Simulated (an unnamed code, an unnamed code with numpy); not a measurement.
# Cu2O (Cuprite): the band gap under zero-point and thermal motion, part 3 of 5

Wanted: the zero-point renormalisation and temperature dependence of the gap of Cu2O (Cuprite). The cell was relaxed beforehand at this level; its volume lies 2.6 % under that of the starting entry.

unnamed code; DFT PBEsol, scalar-relativistic, plane waves, PAW.

So far, gap on the ground-state mesh (eV): step 2 (tight relaxation) 0.561; step 3 (curvature at the band edges) 0.561.

The database entry behind the starting cell differs from later determinations by our own check (0.1 to 0.3 % short, probably kX units), so it need not match the best structure at ambient conditions.

## (6) The crystal at rest, 48 atoms

The undisplaced cell with the same mesh and settings, so that errors cancel in the differences.

System of this step: Cu2O (Cuprite). The cell holds 48 atoms: 32 Cu and 16 O. Its edges and angles: a = 8.445 Å, b = 8.445 Å, c = 8.445 Å, α = 90.0°, β = 90.0°, γ = 90.0°. It derives from Cu2O, repeated 2×2×2.

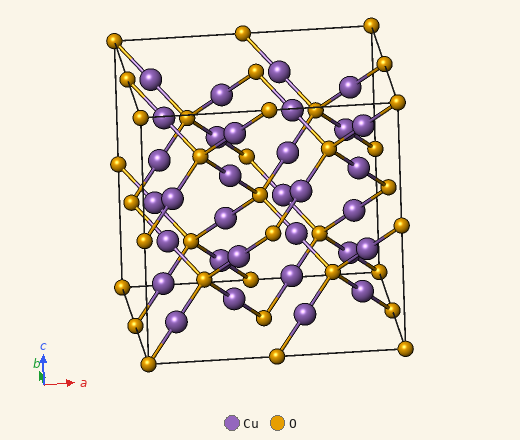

The cell of this step (copper purple, oxygen orange). Bonds to atoms that aren't drawn are left out. Some periodic images of atoms are drawn too.

input.yaml

```yaml
crystal:
  lattice:
    - [8.4447055722, 0.0, 0.0]
    - [0.0, 8.4447055722, 0.0]
    - [0.0, 0.0, 8.4447055722]
  atoms:
    - { symbol: Cu, position: [0.125, 0.125, 0.125] }
    - { symbol: Cu, position: [0.625, 0.125, 0.125] }
    - { symbol: Cu, position: [0.125, 0.625, 0.125] }
    - { symbol: Cu, position: [0.625, 0.625, 0.125] }
    - { symbol: Cu, position: [0.125, 0.125, 0.625] }
    - { symbol: Cu, position: [0.625, 0.125, 0.625] }
    - { symbol: Cu, position: [0.125, 0.625, 0.625] }
    - { symbol: Cu, position: [0.625, 0.625, 0.625] }
    - { symbol: Cu, position: [0.125, 0.375, 0.375] }
    - { symbol: Cu, position: [0.625, 0.375, 0.375] }
    - { symbol: Cu, position: [0.125, 0.875, 0.375] }
    - { symbol: Cu, position: [0.625, 0.875, 0.375] }
    - { symbol: Cu, position: [0.125, 0.375, 0.875] }
    - { symbol: Cu, position: [0.625, 0.375, 0.875] }
    - { symbol: Cu, position: [0.125, 0.875, 0.875] }
    - { symbol: Cu, position: [0.625, 0.875, 0.875] }
    - { symbol: Cu, position: [0.375, 0.375, 0.125] }
    - { symbol: Cu, position: [0.875, 0.375, 0.125] }
    - { symbol: Cu, position: [0.375, 0.875, 0.125] }
    - { symbol: Cu, position: [0.875, 0.875, 0.125] }
    - { symbol: Cu, position: [0.375, 0.375, 0.625] }
    - { symbol: Cu, position: [0.875, 0.375, 0.625] }
    - { symbol: Cu, position: [0.375, 0.875, 0.625] }
    - { symbol: Cu, position: [0.875, 0.875, 0.625] }
    - { symbol: Cu, position: [0.375, 0.125, 0.375] }
    - { symbol: Cu, position: [0.875, 0.125, 0.375] }
    - { symbol: Cu, position: [0.375, 0.625, 0.375] }
    - { symbol: Cu, position: [0.875, 0.625, 0.375] }
    - { symbol: Cu, position: [0.375, 0.125, 0.875] }
    - { symbol: Cu, position: [0.875, 0.125, 0.875] }
    - { symbol: Cu, position: [0.375, 0.625, 0.875] }
    - { symbol: Cu, position: [0.875, 0.625, 0.875] }
    - { symbol: O, position: [0.0, 0.0, 0.0] }
    - { symbol: O, position: [0.5, 0.0, 0.0] }
    - { symbol: O, position: [0.0, 0.5, 0.0] }
    - { symbol: O, position: [0.5, 0.5, 0.0] }
    - { symbol: O, position: [0.0, 0.0, 0.5] }
    - { symbol: O, position: [0.5, 0.0, 0.5] }
    - { symbol: O, position: [0.0, 0.5, 0.5] }
    - { symbol: O, position: [0.5, 0.5, 0.5] }
    - { symbol: O, position: [0.25, 0.25, 0.25] }
    - { symbol: O, position: [0.75, 0.25, 0.25] }
    - { symbol: O, position: [0.25, 0.75, 0.25] }
    - { symbol: O, position: [0.75, 0.75, 0.25] }
    - { symbol: O, position: [0.25, 0.25, 0.75] }
    - { symbol: O, position: [0.75, 0.25, 0.75] }
    - { symbol: O, position: [0.25, 0.75, 0.75] }
    - { symbol: O, position: [0.75, 0.75, 0.75] }
kpoints:
  mp_grid: { grid: [2, 2, 2] }
hamiltonian:
  xc: pbesol
scf:
  occupations: { method: gaussian, width: 0.01 }
  n_extra_bands: 12
output:
  stress: true
  eigenvalues: true
  eigenstates: { kpoints: [[0.0, 0.0, 0.0], [0.0, 0.0, 0.0]] }
```

On the command line:

```
$ dft run input.yaml --threads 16 --pin off --max-ram 61440MiB --backend cuda --events-out ev --progress --plain --runs-dir out
```

Numbers of over 12 decimals in the logs are rounded to 6 here.

Output:

```text
[...]
Crystal: 48 atoms, lattice volume = 602.218 Å³
Basis set: ecut = 420 eV, 11753 PW (Γ)
Bands: 364, of which v1, the nominal top of the filled ones, is band 352 counted from 1 (351 counted from 0)
Symmetry: 384 space group operations
[...]
k-points: 4 of 8
[...]
SCF iter   1: F=—  HF=-219791.792494 eV  |F-HF|=—  |Δ(HF+E_count)|=         —  Δρ=1.94e-2  dr2=1.48e0  ethr=1.77e-3  ⟨swp⟩=6.0  Hψ=5340  notcnv=0
[...]
SCF iter   8: F=-219791.436107 eV  HF=-219791.436107 eV  |F-HF|=6.64e-9  |Δ(HF+E_count)|=   2.49e-7  Δρ=3.69e-6  dr2=5.87e-8  ethr=1.42e-11  ⟨swp⟩=7.0  Hψ=6319  notcnv=0
SCF 1 converged in 8 iterations: F = -219791.436107 eV  dr2 = 5.87e-8
[...]
NSCF: frozen V_eff on 2 k-points
SCF converged after 8 iterations
Free energy (F): -219791.436107 eV
[...]
Internal energy: -219791.436107 eV  (E = F + TS)
E sigma→0 (E₀):  -219791.436107 eV
Fermi energy:    11.586653 eV
[...]
```

It took 2.1 s on 1 × NVIDIA GB200 with 16 threads of Arm Neoverse V2, shared host; peak memory 1.4 GiB; 3.9 s of CPU time.

This step gave:

```
free energy     : -219791.4361 eV
pressure        : 0.1886 GPa
energy per atom : -4578.9883 eV
```

From the run's Fermi level; bands 1 to 352 are filled. Levels at the listed points:

```tsv
k1	k2	k3	band 350 (eV)	band 351 (eV)	band 352 (eV)	band 353 (eV)	band 354 (eV)	band 355 (eV)
0	0	0	-0.2805	-0.2805	-0.2805	0.2803	0.7644	0.7644
0	0	0	-0.2805	-0.2805	-0.2805	0.2803	0.7644	0.7644
```

The run ends at a pressure of 0.19 GPa.

## (7) Thermal line, sign 1

All modes are displaced at once by their r.m.s. amplitudes at 0 K with random signs.

input.yaml

```yaml
crystal:
  lattice:
    - [8.4447055722, 0.0, 0.0]
    - [0.0, 8.4447055722, 0.0]
    - [0.0, 0.0, 8.4447055722]
  atoms:
    - { symbol: Cu, position: [0.1206348854, 0.1333933278, 0.1283825469] }
    - { symbol: Cu, position: [0.6171811626, 0.1170669682, 0.1328058865] }
    - { symbol: Cu, position: [0.1290296554, 0.6256229931, 0.1085099777] }
    - { symbol: Cu, position: [0.6201397118, 0.6212610812, 0.1386159546] }
    - { symbol: Cu, position: [0.1166911829, 0.1242800263, 0.6175215326] }
    - { symbol: Cu, position: [0.6188711121, 0.1252880311, 0.6210696819] }
    - { symbol: Cu, position: [0.1219827343, 0.6290944955, 0.6368052816] }
    - { symbol: Cu, position: [0.6221592455, 0.6250473571, 0.6312695584] }
    - { symbol: Cu, position: [0.1334625378, 0.3810548204, 0.3797827163] }
    - { symbol: Cu, position: [0.6250050623, 0.3830614972, 0.3691627794] }
    - { symbol: Cu, position: [0.1180875538, 0.8793736634, 0.3728952578] }
    - { symbol: Cu, position: [0.6263909664, 0.8645193236, 0.3794652431] }
    - { symbol: Cu, position: [0.1195483911, 0.3719723613, 0.8662211321] }
    - { symbol: Cu, position: [0.629425807, 0.373700128, 0.8739213273] }
    - { symbol: Cu, position: [0.1258042835, 0.8626489329, 0.8798391245] }
    - { symbol: Cu, position: [0.632416432, 0.8711398734, 0.8854080522] }
    - { symbol: Cu, position: [0.3806069062, 0.3759407193, 0.1308975843] }
    - { symbol: Cu, position: [0.8866593978, 0.3826636406, 0.1272995349] }
    - { symbol: Cu, position: [0.3732812514, 0.8648972336, 0.1263078251] }
    - { symbol: Cu, position: [0.8759221116, 0.8855401438, 0.1226635001] }
    - { symbol: Cu, position: [0.3660954752, 0.3844087013, 0.6321995664] }
    - { symbol: Cu, position: [0.8880634333, 0.3728506459, 0.6164403054] }
    - { symbol: Cu, position: [0.3651502219, 0.8786847011, 0.6252570815] }
    - { symbol: Cu, position: [0.8765048094, 0.8756139663, 0.6178888771] }
    - { symbol: Cu, position: [0.3755060354, 0.1342259184, 0.3730880769] }
    - { symbol: Cu, position: [0.8687165739, 0.1248047698, 0.3611959477] }
    - { symbol: Cu, position: [0.3654065155, 0.6209312169, 0.3833158903] }
    - { symbol: Cu, position: [0.8771316357, 0.6231317012, 0.373770879] }
    - { symbol: Cu, position: [0.3766782578, 0.1201726132, 0.8720535598] }
    - { symbol: Cu, position: [0.8783409612, 0.1254321527, 0.8708542888] }
    - { symbol: Cu, position: [0.3860962141, 0.6200697037, 0.8763404019] }
    - { symbol: Cu, position: [0.8836025759, 0.6253786023, 0.8683559506] }
    - { symbol: O, position: [0.0007289393, -0.0069052393, 0.0036162317] }
    - { symbol: O, position: [0.5000945212, -0.0097315678, -0.001580968] }
    - { symbol: O, position: [0.0006975588, 0.4952250623, -0.0104978835] }
    - { symbol: O, position: [0.5025165342, 0.4982982155, 0.0086441981] }
    - { symbol: O, position: [0.0008725405, 0.0035050813, 0.4970229942] }
    - { symbol: O, position: [0.4906365845, -0.0124391597, 0.5074700294] }
    - { symbol: O, position: [0.0005916859, 0.5064735767, 0.4908579365] }
    - { symbol: O, position: [0.4956724585, 0.5032688536, 0.5110801896] }
    - { symbol: O, position: [0.255414324, 0.2604837851, 0.2596671138] }
    - { symbol: O, position: [0.7439891388, 0.2592171488, 0.2369401773] }
    - { symbol: O, position: [0.2461644266, 0.7500652151, 0.2485350929] }
    - { symbol: O, position: [0.7518943938, 0.7502475559, 0.2430606338] }
    - { symbol: O, position: [0.2478228313, 0.2407290422, 0.7508506813] }
    - { symbol: O, position: [0.7586971658, 0.2442585318, 0.7417686468] }
    - { symbol: O, position: [0.2530263027, 0.7498815464, 0.7635920284] }
    - { symbol: O, position: [0.7488248749, 0.7544291208, 0.750540506] }
kpoints:
  mp_grid: { grid: [2, 2, 2] }
hamiltonian:
  xc: pbesol
scf:
  occupations: { method: gaussian, width: 0.01 }
  n_extra_bands: 12
output:
  stress: true
  eigenvalues: true
  eigenstates: { kpoints: [[0.0, 0.0, 0.0], [0.0, 0.0, 0.0]] }
```

Output:

```text
[...]
Crystal: 48 atoms, lattice volume = 602.218 Å³
Basis set: ecut = 420 eV, 11753 PW (Γ)
Bands: 364, of which v1, the nominal top of the filled ones, is band 352 counted from 1 (351 counted from 0)
Symmetry: 1 space group operations
[...]
k-points: 8
[...]
SCF iter   1: F=—  HF=-219790.554226 eV  |F-HF|=—  |Δ(HF+E_count)|=         —  Δρ=1.94e-2  dr2=1.48e0  ethr=1.77e-3  ⟨swp⟩=6.0  Hψ=10397  notcnv=0
[...]
SCF iter   6: F=—  HF=-219790.206370 eV  |F-HF|=—  |Δ(HF+E_count)|=   8.10e-3  Δρ=4.91e-4  dr2=8.35e-4  ethr=6.62e-7  ⟨swp⟩=2.0  Hψ=5436  notcnv=0  defer=55
[...]
SCF iter  12: F=—  HF=-219790.199618 eV  |F-HF|=—  |Δ(HF+E_count)|=   1.37e-7  Δρ=8.01e-6  dr2=5.32e-7  ethr=2.71e-10  ⟨swp⟩=2.0  Hψ=4416  notcnv=0  defer=55
[...]
SCF iter  14: F=-219790.199618 eV  HF=-219790.199618 eV  |F-HF|=6.58e-8  |Δ(HF+E_count)|=   1.34e-7  Δρ=3.21e-6  dr2=9.34e-8  ethr=1.42e-11  ⟨swp⟩=6.0  Hψ=12514  notcnv=0
SCF 1 converged in 14 iterations: F = -219790.199618 eV  dr2 = 9.34e-8
[...]
SCF converged after 14 iterations
Free energy (F): -219790.199618 eV
[...]
Internal energy: -219790.199618 eV  (E = F + TS)
E sigma→0 (E₀):  -219790.199618 eV
Fermi energy:    11.559113 eV
[...]
```

Elapsed: 2.6 s, on 1 × NVIDIA GB200 with 16 threads; peak memory 1.4 GiB.

Numbers from this step:

```
free energy     : -219790.1996 eV
pressure        : 0.8370 GPa
energy per atom : -4578.9625 eV
```

From the run's Fermi level; bands 1 to 352 are filled. Levels at the listed points:

```tsv
k1	k2	k3	band 350 (eV)	band 351 (eV)	band 352 (eV)	band 353 (eV)	band 354 (eV)	band 355 (eV)
0	0	0	-0.2784	-0.2708	-0.2651	0.2651	0.7864	0.8072
0	0	0	-0.2784	-0.2708	-0.2651	0.2651	0.7864	0.8072
```

The run ends at a pressure of 0.84 GPa.

## (8) Thermal line, sign -1

The mirror configuration, which cancels the odd orders.

input.yaml

```yaml
crystal:
  lattice:
    - [8.4447055722, 0.0, 0.0]
    - [0.0, 8.4447055722, 0.0]
    - [0.0, 0.0, 8.4447055722]
  atoms:
    - { symbol: Cu, position: [0.1293651146, 0.1166066722, 0.1216174531] }
    - { symbol: Cu, position: [0.6328188374, 0.1329330318, 0.1171941135] }
    - { symbol: Cu, position: [0.1209703446, 0.6243770069, 0.1414900223] }
    - { symbol: Cu, position: [0.6298602882, 0.6287389188, 0.1113840454] }
    - { symbol: Cu, position: [0.1333088171, 0.1257199737, 0.6324784674] }
    - { symbol: Cu, position: [0.6311288879, 0.1247119689, 0.6289303181] }
    - { symbol: Cu, position: [0.1280172657, 0.6209055045, 0.6131947184] }
    - { symbol: Cu, position: [0.6278407545, 0.6249526429, 0.6187304416] }
    - { symbol: Cu, position: [0.1165374622, 0.3689451796, 0.3702172837] }
    - { symbol: Cu, position: [0.6249949377, 0.3669385028, 0.3808372206] }
    - { symbol: Cu, position: [0.1319124462, 0.8706263366, 0.3771047422] }
    - { symbol: Cu, position: [0.6236090336, 0.8854806764, 0.3705347569] }
    - { symbol: Cu, position: [0.1304516089, 0.3780276387, 0.8837788679] }
    - { symbol: Cu, position: [0.620574193, 0.376299872, 0.8760786727] }
    - { symbol: Cu, position: [0.1241957165, 0.8873510671, 0.8701608755] }
    - { symbol: Cu, position: [0.617583568, 0.8788601266, 0.8645919478] }
    - { symbol: Cu, position: [0.3693930938, 0.3740592807, 0.1191024157] }
    - { symbol: Cu, position: [0.8633406022, 0.3673363594, 0.1227004651] }
    - { symbol: Cu, position: [0.3767187486, 0.8851027664, 0.1236921749] }
    - { symbol: Cu, position: [0.8740778884, 0.8644598562, 0.1273364999] }
    - { symbol: Cu, position: [0.3839045248, 0.3655912987, 0.6178004336] }
    - { symbol: Cu, position: [0.8619365667, 0.3771493541, 0.6335596946] }
    - { symbol: Cu, position: [0.3848497781, 0.8713152989, 0.6247429185] }
    - { symbol: Cu, position: [0.8734951906, 0.8743860337, 0.6321111229] }
    - { symbol: Cu, position: [0.3744939646, 0.1157740816, 0.3769119231] }
    - { symbol: Cu, position: [0.8812834261, 0.1251952302, 0.3888040523] }
    - { symbol: Cu, position: [0.3845934845, 0.6290687831, 0.3666841097] }
    - { symbol: Cu, position: [0.8728683643, 0.6268682988, 0.376229121] }
    - { symbol: Cu, position: [0.3733217422, 0.1298273868, 0.8779464402] }
    - { symbol: Cu, position: [0.8716590388, 0.1245678473, 0.8791457112] }
    - { symbol: Cu, position: [0.3639037859, 0.6299302963, 0.8736595981] }
    - { symbol: Cu, position: [0.8663974241, 0.6246213977, 0.8816440494] }
    - { symbol: O, position: [-0.0007289393, 0.0069052393, -0.0036162317] }
    - { symbol: O, position: [0.4999054788, 0.0097315678, 0.001580968] }
    - { symbol: O, position: [-0.0006975588, 0.5047749377, 0.0104978835] }
    - { symbol: O, position: [0.4974834658, 0.5017017845, -0.0086441981] }
    - { symbol: O, position: [-0.0008725405, -0.0035050813, 0.5029770058] }
    - { symbol: O, position: [0.5093634155, 0.0124391597, 0.4925299706] }
    - { symbol: O, position: [-0.0005916859, 0.4935264233, 0.5091420635] }
    - { symbol: O, position: [0.5043275415, 0.4967311464, 0.4889198104] }
    - { symbol: O, position: [0.244585676, 0.2395162149, 0.2403328862] }
    - { symbol: O, position: [0.7560108612, 0.2407828512, 0.2630598227] }
    - { symbol: O, position: [0.2538355734, 0.7499347849, 0.2514649071] }
    - { symbol: O, position: [0.7481056062, 0.7497524441, 0.2569393662] }
    - { symbol: O, position: [0.2521771687, 0.2592709578, 0.7491493187] }
    - { symbol: O, position: [0.7413028342, 0.2557414682, 0.7582313532] }
    - { symbol: O, position: [0.2469736973, 0.7501184536, 0.7364079716] }
    - { symbol: O, position: [0.7511751251, 0.7455708792, 0.749459494] }
kpoints:
  mp_grid: { grid: [2, 2, 2] }
hamiltonian:
  xc: pbesol
scf:
  occupations: { method: gaussian, width: 0.01 }
  n_extra_bands: 12
output:
  stress: true
  eigenvalues: true
  eigenstates: { kpoints: [[0.0, 0.0, 0.0], [0.0, 0.0, 0.0]] }
```

Output:

```text
[...]
Crystal: 48 atoms, lattice volume = 602.218 Å³
Basis set: ecut = 420 eV, 11753 PW (Γ)
Bands: 364, of which v1, the nominal top of the filled ones, is band 352 counted from 1 (351 counted from 0)
Symmetry: 1 space group operations
[...]
k-points: 8
[...]
SCF 1 converged in 15 iterations: F = -219790.282469 eV  dr2 = 5.49e-8
[...]
SCF converged after 15 iterations
Free energy (F): -219790.282469 eV
[...]
Internal energy: -219790.282469 eV  (E = F + TS)
E sigma→0 (E₀):  -219790.282469 eV
Fermi energy:    11.557456 eV
[...]
```

Elapsed: 2.6 s, on 1 × NVIDIA GB200 with 16 threads; peak memory 1.4 GiB; 7.4 s of CPU time.

Numbers from this step:

| Property | Result |
| --- | --- |
| free energy | -219790.2825 eV |
| pressure | 0.7787 GPa |
| energy per atom | -4578.9642 eV |

The run ends at a pressure of 0.78 GPa.

## (9) The gap's renormalisation, supercell 2×2×2

Each thermal configuration displaces all atoms of the supercell along all modes at once, with r.m.s. amplitudes and random signs, and is paired with its mirror image. A pair's edges are averaged and taken against the cell at rest. The pairs give the spread. Only the first pair of displaced runs is shown.

This step: DFT PBEsol, scalar-relativistic, plane waves, PAW (unnamed code with numpy post-processing).

Numbers from this step:

```
gap at rest                : 0.5608 eV
modes left out             : 0
atoms                      : 48
zero point renormalisation : -26.6 meV
Fröhlich term left out     : -15.8 meV at 0 K: isotropic Froehlich term of the waves longer than the supercell, not in the shifts above
```

Fixed cell; edges from the mean electrostatic potential; means over the degenerate sets; no Froehlich term for waves longer than the supercell. Renormalisation, by row:

```tsv
T (K)	pairs of lines	gap shift (meV)	standard error (meV)	valence edge (meV)	conduction edge (meV)	potential energy (meV/atom)	harmonic value (meV/atom)	pressure change (GPa)
0	4	-26.6	1.2	-24.7	-51.4	24.8	25.08	0.51
300	4	-89.7	6	-110.8	-200.5	48.17	46.62	-0.08
600	4	-160.8	12.6	-191.9	-352.8	92.48	80.64	0.02
```

Electron-phonon part at fixed cell. Table of gap by temperature:

```tsv
temperature (K)	gap (eV)
0	0.534
300	0.471
600	0.4
```

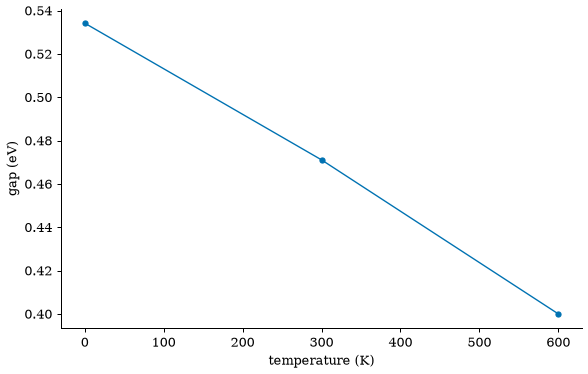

Gap against temperature.

## (10) Phonons, k-mesh 9×9×9, q mesh 3×3×3

This step: DFT PBEsol, scalar-relativistic, plane waves, PAW (unnamed code).

System of this step: Cu2O (Cuprite). Symmetry: Pn-3m, No. 224, cubic system. Conventional cell: a = 4.222 Å, b = 4.222 Å, c = 4.222 Å, α = 90.00°, β = 90.00°, γ = 90.00°. Cu has 2 O at 1.83 Å nearest. Nearest to O lie 4 Cu at 1.83 Å. Farther neighbours and most contacts between anions are not listed.

input.yaml

```yaml
crystal:
  lattice:
    - [4.2223527861, 0.0, 0.0]
    - [0.0, 4.2223527861, 0.0]
    - [0.0, 0.0, 4.2223527861]
  atoms:
    - { symbol: Cu, position: [0.25, 0.25, 0.25] }
    - { symbol: Cu, position: [0.25, 0.75, 0.75] }
    - { symbol: Cu, position: [0.75, 0.75, 0.25] }
    - { symbol: Cu, position: [0.75, 0.25, 0.75] }
    - { symbol: O, position: [0.0, 0.0, 0.0] }
    - { symbol: O, position: [0.5, 0.5, 0.5] }
kpoints:
  mp_grid: { grid: [9, 9, 9] }
hamiltonian:
  xc: pbesol
scf:
  occupations: { method: fixed }
output:
  eigenvalues: true
phonons:
  method: dfpt
  qmesh: [3, 3, 3]
  temperatures: { t_max: 1000, t_step: 50 }
  qpath:
    path:
      - [[0.0, 0.0, 0.0], [0.0, 0.5, 0.0], [0.5, 0.5, 0.0], [0.0, 0.0, 0.0], [0.5, 0.5, 0.5], [0.0, 0.5, 0.0]]
      - [[0.5, 0.5, 0.0], [0.5, 0.5, 0.5]]
    npoints: 10
```

Output:

```text
[...]
Crystal: 6 atoms, lattice volume = 75.277 Å³
Basis set: ecut = 420 eV, 1419 PW (Γ), exchange–correlation on 60×60×60 points (8 copies of the dense FFT grid, shifted against one another)
Bands: 53, of which v1, the nominal top of the filled ones, is band 44 counted from 1 (43 counted from 0)
Symmetry: 48 space group operations
k-points: 35 of 729
[...]
optical modes at Γ + LO–TO along q̂ = [0.0000, 1.0000, 0.0000]:
      ω (cm⁻¹)  modes    IR ((D/Å)²/amu)
[...]
optical modes at Γ + LO–TO along q̂ = [0.0000, 0.0000, 1.0000]:
      ω (cm⁻¹)  modes    IR ((D/Å)²/amu)
[...]
359.07      1             0.0000
        532.38      3             0.0000
        651.73      2            18.3957
        671.96      1             9.2261
--- Phonons (arbitrary-q DFPT): 4 irreducible q on the 3×3×3 mesh ---
[...]
interpolated dispersion: 63 rows × 18 modes
[...]
[key lines of the parts left out:]
SCF converged after 12 iterations
```

The job ended after 15 s (1 × NVIDIA GB200 with 16 threads; peak memory 2.5 GiB; 69 s of CPU time).

LO-TO term included. The phonon branches at the labelled points (cm⁻¹):

```tsv
point	branch 1	branch 2	branch 3	branch 4	branch 15	branch 16	branch 17	branch 18
Γ	0	0	0	68	532	652	652	672
X	29	29	74	74	609	609	632	632
M	49	49	80	80	608	608	633	633
Γ	0	0	0	68	532	652	652	672
R	66	66	66	81	533	652	652	652
X	29	29	74	74	609	609	632	632
jump to M	49	49	80	80	608	608	633	633
R	66	66	66	81	533	652	652	652
```

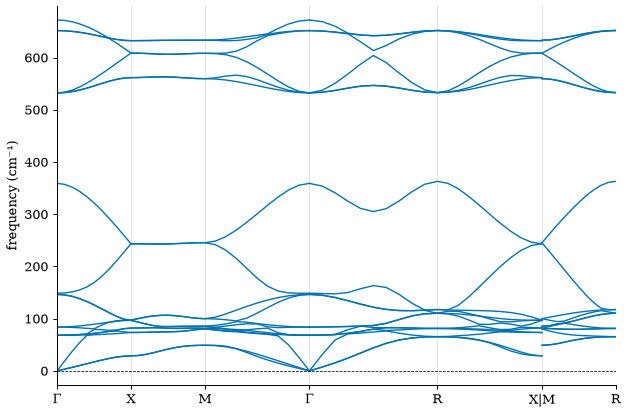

Phonon branches along the path.

The highest branch reaches 672 cm⁻¹ on this path, at Γ. No branch goes imaginary on this path.

[end of part 3 of 5]

[Launcher and loader lines and one remark on files are left out of these logs.]

[Logs are printed without paths, hosts, clocks, repeated set-up lines and the standing remarks that a program may print on its own settings, such as how far it seeks lower states.]

[Hosts, paths, dates, database ids (printed as entryN), source tags and the programs' standing remarks are cut or masked in the printed files.]
